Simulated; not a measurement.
KRh2P2: single-point calculation

KRh2P2 (I4/mmm, 5 atoms in the cell), computed with DFT r2SCAN, scalar-relativistic, plane waves, PAW, no spin polarisation.

The structure derives from an entry of the Crystallography Open Database. It belongs to a series of runs on one base structure; here: states of the whole zone by energy, transport at constant relaxation time. Figures and captions count atoms from 1; the log counts them from 0 in places.

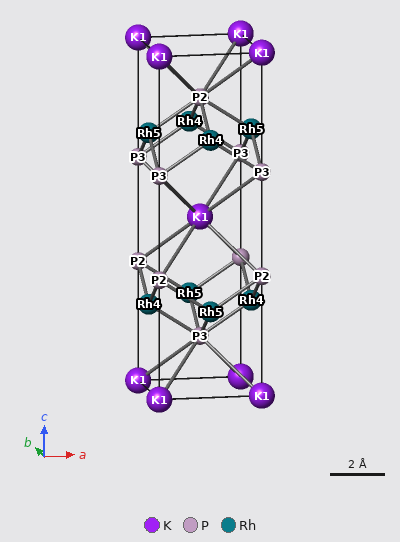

The structure as given in the input (ball-and-stick view of the cell 2 times as large as that of the calculation, set on its symmetry axes, seen slightly off an axis; atoms are numbered from 1 in the order of the input). An atom can appear more than once, as a periodic image. Near neighbours in the periodic cell (some may lie outside the picture): K has 8 P at 3.38 Å; P has 4 K at 3.38 Å and 4 Rh at 2.32 Å; Rh has 4 P at 2.32 Å.

**Input**
```yaml
crystal:
  lattice:
    - [-1.9435134892, 1.9435134892, 6.4828935002]
    - [1.9435134892, -1.9435134892, 6.4828935002]
    - [1.9435134892, 1.9435134892, -6.4828935002]
  atoms:
    - { symbol: K, position: [0.0, 0.0, 0.0] }
    - { symbol: P, position: [0.3480794102, 0.3480794102, 0.0] }
    - { symbol: P, position: [0.6519205898, 0.6519205898, 0.0] }
    - { symbol: Rh, position: [0.75, 0.25, 0.5] }
    - { symbol: Rh, position: [0.25, 0.75, 0.5] }
basis:
  ecutwfc: 500
  ecutrho_ratio: 4
kpoints:
  mp_grid: { grid: [10, 10, 10] }
hamiltonian:
  xc: r2scan
scf:
  occupations: { method: gaussian, width: 0.05 }
output:
  forces: true
  stress: true
  eigenvalues: true
  states_by_energy: { minimum_broadening: 0.05 }
```

Machine: 8 threads of Arm Neoverse V1, 24 GiB of memory available, shared host.

Launched with:
```bash
dft run input.yaml --threads 8 --pin off --max-ram 15360MiB --backend cpu --events-out ev --progress --plain --runs-dir out
```

**Output**
```
basis.fft_grid_basis auto: the FFT boxes are laid along the combinations [[1, 0, 1], [0, 1, 1], [0, 0, 1]] of the cell's own vectors, 3.887, 3.887 and 7.041 Å long. The dense box has 30×30×54 points. Along the cell's own vectors, as sized, it would have 54×54×54, 3.24 times as many. Of the 16 symmetry operations that the crystal satisfies within crystal.symmetry.tolerance (time reversal apart; of a slab, those that keep its plane) the dense box along the cell's own vectors carries 16, and the one as laid loses 12 of those. basis.fft_grid_basis: typed keeps the cell's own vectors: state it where this run's energies or levels are differenced outside the engine with another run's, or held beside a run that keeps those vectors.
Engine: dft, aarch64-unknown-linux-gnu
Pseudopotentials: kind: paw
Pseudopotential: K, paw, valence charge 9, recommended cutoff 500 eV (meta_gga), K.paw
Pseudopotential: P, paw, valence charge 5, recommended cutoff 500 eV (meta_gga), P.paw
Pseudopotential: Rh, paw, valence charge 17, recommended cutoff 500 eV (meta_gga), Rh.paw
Functional definition: r2SCAN
  parameter k0 = 0.174
  parameter k1 = 0.065
  parameter a1 = 4.9479
  exchange = r2scan_x(k0 = k0, k1 = k1, a1 = a1)
  correlation = r2scan_c
Crystal: 5 atoms, lattice volume = 97.950 Å³
Basis set: ecut = 500 eV, 2471 PW (Γ), FFT grids on a1+a3, a2+a3, a3, exchange–correlation on 120×120×216 points (64 copies of the dense FFT grid, shifted against one another)
Bands: 32, of which v1, the nominal top of the filled ones, is band 27 counted from 1 (26 counted from 0)
Symmetry: 16 space group operations
Space group: I4/mmm (ITA 139), of the structure as read, at distance tolerance 4.6e-5 Å
k-points: 102 of 1000
Non-local potential: K, projectors of the file, l = 0: 3, l = 1: 2, l = 2: 2
Non-local potential: P, projectors of the file, l = 0: 2, l = 1: 2, l = 2: 2
Non-local potential: Rh, projectors of the file, l = 0: 3, l = 1: 2, l = 2: 2, l = 3: 1
PAW form: soft (Blöchl's): semilocal exchange-correlation on the pseudo side does not see the compensation charge
PAW frozen core: K, regenerated for the run's functional (the file was generated under x = pbe(κ = 0.804, μ = 0.2195149727645171), c = pbe(β = 0.06672455060314922))
PAW frozen core: P, regenerated for the run's functional (the file was generated under x = pbe(κ = 0.804, μ = 0.2195149727645171), c = pbe(β = 0.06672455060314922))
PAW frozen core: Rh, regenerated for the run's functional (the file was generated under x = pbe(κ = 0.804, μ = 0.2195149727645171), c = pbe(β = 0.06672455060314922))
PAW one-centre angular grid: K, 302 points (default); XC on 160 Gauss nodes
PAW one-centre angular grid: P, 302 points (default); XC on 160 Gauss nodes
PAW one-centre angular grid: Rh, 590 points (default); XC on 160 Gauss nodes
Initial density: superposition of atomic densities (neutral atoms: chi_scale 0, normalization atom), corrected by the library's trained network
Initial wavefunctions: pseudopotential atomic-orbital guess
Functional: x = r2scan, c = r2scan; τ floored in thin density (d = 2e-4 eV/Å³)
SCF iter   1: F=—  HF=-15895.573711 eV  |F-HF|=—  |Δ(HF+E_count)|=         —  Δρ=6.31e-3  dr2=2.26e-2  dr2_τ=4.68e-2  ethr=1.77e-3  ⟨swp⟩=7.6  Hψ=15006  notcnv=0
preconditioner: auto → LDOS  [metal: Δε(μ)=0.029 eV  Ē_g=9.425 eV  σ=0.050 eV  W_gap=0.31  n_scr=24 (ndim 8)  ℏωp=22.2 eV  f_vac=0.026  D(μ)=1.89/eV (n_scr^D=10)  β→1.0]
SCF iter   2: F=—  HF=-15895.604845 eV  |F-HF|=—  |Δ(HF+E_count)|=   3.11e-2  Δρ=1.73e-3  dr2=3.67e-3  dr2_τ=3.75e-4  ethr=4.26e-5  ⟨swp⟩=3.4  Hψ=8766  notcnv=0  defer=124
SCF iter   3: F=—  HF=-15895.603831 eV  |F-HF|=—  |Δ(HF+E_count)|=   1.01e-3  Δρ=4.51e-4  dr2=2.11e-4  dr2_τ=1.62e-5  ethr=6.92e-6  ⟨swp⟩=2.0  Hψ=5083  notcnv=0  defer=124
SCF iter   4: F=—  HF=-15895.603829 eV  |F-HF|=—  |Δ(HF+E_count)|=   2.23e-6  Δρ=2.72e-4  dr2=6.74e-5  dr2_τ=7.43e-6  ethr=3.98e-7  ⟨swp⟩=2.2  Hψ=5844  notcnv=0  defer=124
SCF iter   5: F=—  HF=-15895.603819 eV  |F-HF|=—  |Δ(HF+E_count)|=   9.47e-6  Δρ=5.88e-5  dr2=3.46e-6  dr2_τ=1.64e-7  ethr=1.27e-7  ⟨swp⟩=2.0  Hψ=4411  notcnv=0  defer=124
SCF iter   6: F=—  HF=-15895.603819 eV  |F-HF|=—  |Δ(HF+E_count)|=   1.57e-7  Δρ=1.32e-5  dr2=1.88e-7  dr2_τ=7.77e-9  ethr=6.53e-9  ⟨swp⟩=2.1  Hψ=5007  notcnv=0  defer=124
SCF iter   7: F=-15895.603819 eV  HF=-15895.603819 eV  |F-HF|=1.68e-9  |Δ(HF+E_count)|=   3.45e-8  Δρ=1.83e-6  dr2=2.66e-9  dr2_τ=7.20e-10  ethr=1.89e-10  ⟨swp⟩=10.4  Hψ=16142  notcnv=0
SCF 1 converged in 7 iterations: F = -15895.603819 eV  dr2 = 2.66e-9
  greatest PAW one-centre occupation: 1.000 electrons in one spin orbital (limit 2), on the Rh atom at site 4 (counted from 0), in its partial waves of l = 1
```

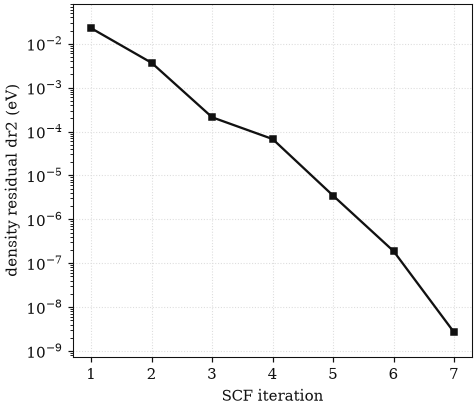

Convergence of the self-consistent field: density residual dr2 against the SCF iteration. The residual falls at every step.

```
NSCF: frozen V_eff on 8 k-points
SCF converged after 7 iterations
Free energy (F): -15895.603819 eV
Harris-Foulkes:  -15895.603819 eV  (|F-HF|=1.68e-9)
Internal energy: -15895.601426 eV  (E = F + TS)
E sigma→0 (E₀):  -15895.602623 eV
Entropy (-TS):   -0.002393 eV (-0.479 meV/atom)
Fermi energy:    11.276986 eV
--- Per-component energies (eV) ---
  E_band       = -623.122637
  E_kinetic    = 1548.902601
  E_local      = -7331.641836  (includes V_loc(G=0)·N_el)
  E_nonlocal   = 788.202668
  E_hartree    = 2926.407089
  E_xc         = -687.331058
  E_vxc        = -950.119116  (∫ρ·V_xc dr)
  E_paw        = -9148.663570  (= ΣΔE_a)
  E_vpaw       = -591.655643  (= ΣTr[D̂ρ^β])
  E_aug_tail   = 0.001312  (compensation charges beyond the density's cutoff)
  E_vtau       = 60.374361  (kinetic-family band-sum trace: ∫τ·v_τ [+ j·A + Jᵃ·Aᵃ] dr)
  E_ewald      = -3990.360844
  E_core_change = -1.117788  (= ΣΔE_core)
  E_smearing   = -0.002393  (= −TS)
  E_closure    = -0.000000  (closes the sum)
  Σ components = -15895.603819   (vs F -15895.603819, Δ=0.00e0)
--- Forces (eV/Å), atoms counted from 1 ---
  atom   1  K      0.00000000    -0.00000000     0.00000000
  atom   2  P     -0.00000000     0.00000000    -0.00236612
  atom   3  P     -0.00000000     0.00000000     0.00236612
  atom   4  Rh     0.00000000     0.00000000     0.00000000
  atom   5  Rh    -0.00000000     0.00000000     0.00000000
  max |Σ_I F_I| component: 7.37e-18 eV/Å
--- Stress (GPa, compression-positive) ---
        1.138850      -0.000000       0.000000
       -0.000000       1.138850       0.000000
       -0.000000       0.000000       1.103870
  P = ⅓ Tr σ = 1.1272 GPa (11.272 kbar)
--- Band table (eV; the first three rows and the last of 102) ---
  k-point 0: bands = ["-70.5265", "-70.4613", "-37.8613", "-37.8613", "-37.5490", "-37.5490", "-37.5076", "-37.4293", "-21.0671", "-3.8696", "-3.7405", "-3.7405", "-1.9684", "-0.7299", "4.5503", "4.9882", "4.9882", "5.0173", "5.3102", "7.1278", "7.1278", "8.6242", "9.4185", "9.4445", "10.5833", "10.5833", "11.0694", "13.4643", "13.9979", "13.9979", "14.2792", "14.6630"]
  k-point 1: bands = ["-70.5234", "-70.4644", "-37.8658", "-37.8289", "-37.5840", "-37.5460", "-37.5037", "-37.4329", "-21.0640", "-3.8547", "-3.7782", "-3.7600", "-1.8076", "-0.6960", "4.6543", "4.8869", "5.1227", "5.1330", "5.5528", "6.9151", "7.1076", "8.5343", "9.2163", "9.4012", "9.7931", "10.1736", "11.4611", "13.1763", "13.3391", "13.5322", "15.0716", "15.6171"]
  k-point 2: bands = ["-70.5152", "-70.4725", "-37.8775", "-37.7436", "-37.6747", "-37.5379", "-37.4936", "-37.4423", "-21.0559", "-3.8533", "-3.8188", "-3.8109", "-1.4048", "-0.6079", "4.4357", "5.3037", "5.4330", "5.5280", "6.1030", "6.2302", "7.0995", "8.2433", "8.7228", "8.9696", "9.2169", "9.3596", "11.6656", "12.1857", "12.7788", "13.1920", "15.8776", "16.8096"]
  k-point 101: bands = ["-70.5265", "-70.4613", "-37.8613", "-37.8613", "-37.5490", "-37.5490", "-37.5076", "-37.4293", "-21.0669", "-3.9322", "-3.7397", "-3.7397", "-1.7193", "-0.9171", "4.4460", "4.9717", "4.9717", "5.0182", "5.3106", "7.1262", "7.1262", "8.5796", "9.4459", "10.6371", "10.6371", "10.6601", "11.0694", "11.2225", "14.0915", "14.0915", "15.2302", "15.8587"]
```

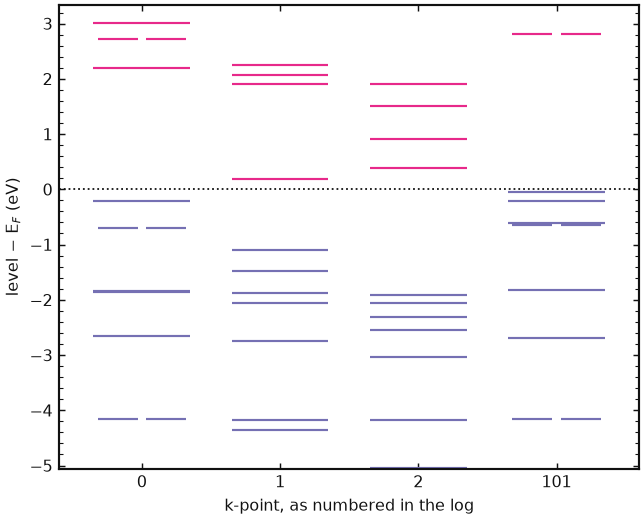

Kohn–Sham levels near the Fermi level (dotted) at the few k-points that the log prints; levels within 0.02 eV of each other stand side by side. The system is metallic on the full mesh.

**Summary**

- outcome: converged
- space group (tolerance 0.01 Å): I4/mmm (139)
- electrons treated: 53
- free energy: −15895.6038 eV
- Fermi energy: 11.277 eV
- gap on the k-point mesh: none (metallic)
- pressure: 1.13 GPa
- largest force (length of the vector): 0.002 eV/Å
- wall time: 2.6 min (CPU time 20 min)
- peak memory: 1.7 GiB
